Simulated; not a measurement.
**Single-point calculation, with input and output: CH4LiSi**

System: CH4LiSi, multiplicity 2.
Method: UKS wB97M-V/def2-TZVPP.

The geometry comes from this level: PBE0-D4/def2-TZVP.

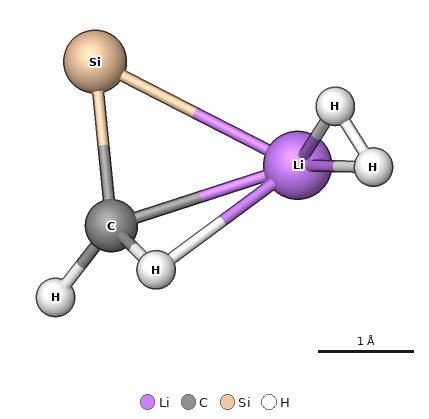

The structure as given in the input (ball-and-stick view, seen at a tilt). Sticks mark near contacts. Bond lengths as drawn: C–H 1.09 to 1.11 Å, C–Li 2.06 Å, C–Si 1.77 Å, H–H 0.76 Å, H–Li 1.97 to 2.05 Å and Li–Si 2.44 Å.

Input
```yaml
crystal:
  periodic: [false, false, false]
  atoms:
    - {symbol: Li, position_ang: [0.038537, 0.854284, 0.722595]}
    - {symbol: C, position_ang: [-0.712516, -0.077708, -0.959902]}
    - {symbol: Si, position_ang: [-1.799370, -0.695402, 0.293648]}
    - {symbol: H, position_ang: [0.391493, -0.135374, -0.981769]}
    - {symbol: H, position_ang: [-1.070759, 0.185269, -1.955912]}
    - {symbol: H, position_ang: [1.877572, 0.192874, 1.332298]}
    - {symbol: H, position_ang: [1.371458, -0.301883, 1.601370]}
basis:
  gaussian: {orbitals: def2-TZVPP}
magnetization: {spin_polarized: true, initial_magnetization: 1}
hamiltonian: {xc: {name: wB97M-V}}
```

Run as:
```bash
dft run in.yaml --threads 2 --pin off --events-out ev --progress --plain --max-ram 4352MiB
```

Log
```
Functional definition: wB97M-V
  name "wB97M-V"
  cite "Mardirossian & Head-Gordon, J. Chem. Phys. 144, 214110 (2016) doi:10.1063/1.4952647"
  cite "Becke, J. Chem. Phys. 107, 8554 (1997) doi:10.1063/1.475007"
  cite "Vydrov & Van Voorhis, J. Chem. Phys. 133, 244103 (2010) doi:10.1063/1.3521275"
  # Of w^i u^j: cxij and so on, Table III.
  parameter omega = 0.3/bohr
  parameter cx = 0.15
  parameter cx01 = 1.007
  parameter cx10 = 0.259
  parameter css00 = 0.443
  parameter css04 = -1.437
  parameter css10 = -4.535
  parameter css20 = -3.390
  parameter css43 = 4.278
  parameter cos00 = 1.000
  parameter cos10 = 1.358
  parameter cos20 = 2.924
  parameter cos21 = -8.812
  parameter cos60 = -1.390
  parameter cos61 = 9.142
  parameter b = 6.0
  parameter c = 0.01
  gx(w, u) = 1 - cx + cx01*u + cx10*w
  gss(w, u) = css00 + css04*u^4 + css10*w + css20*w^2 + css43*w^4*u^3
  gos(w, u) = cos00 + cos10*w + (cos20 + cos21*u)*w^2 + (cos60 + cos61*u)*w^6
  exchange = spin_sum(e_x_unif_sr(omega)*gx(b97_w, b97_u_x)) + cx*exact_x_sr(omega) + exact_x_lr(omega)
  correlation = spin_sum(e_c_pw_mod_same_spin*gss(b97_w, b97_u_same))
      + integral(e_c_pw_mod_opposite_spin*gos(b97_w_opposite, b97_u_opposite)) + vv10(b, c)
852 factors; their error is unknown
238 factors; integrals over basis functions are off by at most 2.5e-5 eV
mean field evaluation 1: about -9173.9567 eV, gradient 3.7e1 eV
mean field evaluation 2: about -9172.0681 eV, gradient 3.9e1 eV
mean field evaluation 4: about -9180.6990 eV, gradient 9.7e-1 eV
mean field evaluation 8: about -9180.7123 eV, gradient 2.0e-1 eV
mean field evaluation 16: about -9180.7129 eV, gradient 1.1e-3 eV
mean field -9180.71292310 eV, -337.3849770131 hartree, gradient 8.2e-5 eV, S^2 0.754429; 2 other end points of the search recorded, 0 dependent functions left out
reference -9180.71298339 eV, -337.3849792288 hartree; 14, 13 occupied and 134, 135 virtual orbitals, 852 factors
Total energy: -9180.71298339 eV, -337.3849792288 hartree
```

Results in brief

- outcome: converged
- total energy: −9180.7130 eV
- ⟨S²⟩: 0.754
- SCF solution under orbital rotations: stable
- hardware: 2 threads of Arm Neoverse V1, 95 GiB of memory available, shared host
- wall time: 14 s (CPU time 28 s)
- peak memory: 0.48 GiB
